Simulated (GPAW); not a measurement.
# The K edge of As beside the emission into the same level

As (space group Pm3̄m, No. 221), with a = 2.704 Å. Nearest to the absorbing atom are six As at 2.70 Å. The As K edge was computed with LDA in GPAW, from dipole transitions into the empty bands. The core level stays filled, so the final states are those of the ground state. Each line is drawn as a Gaussian of 2.14 eV full width that widens to 3.5 eV at 25 eV.

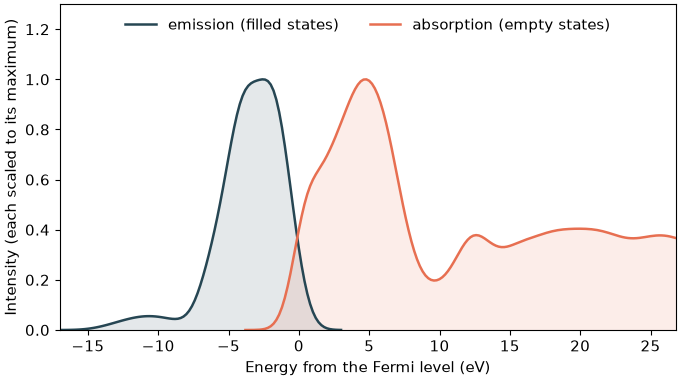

The emission is strongest 2.6 eV below the Fermi level, the absorption 4.7 eV above it. There is no gap on the mesh used, so the filled and empty parts meet. Both parts show p states of the As atom: emission the filled ones, absorption the empty ones. Small even ripples can come from the mesh. The missing core hole would change the absorption, in the first few eV most of all. As normally takes another structure (R3̄m).

Wall times of the underlying runs (GPAW, LDA, As, 1 atom, cutoff 430 eV), all on 4 MPI ranks of Arm Neoverse V2, shared host:

| run | k-mesh | spectrum's k-mesh | empty bands | wall time |
| --- | --- | --- | --- | --- |
| SCF | 9×9×9 | – | – | 2.6 s |
| core-level spectrum | 12×12×12 | 9×9×9 | 15 | 4.2 s |
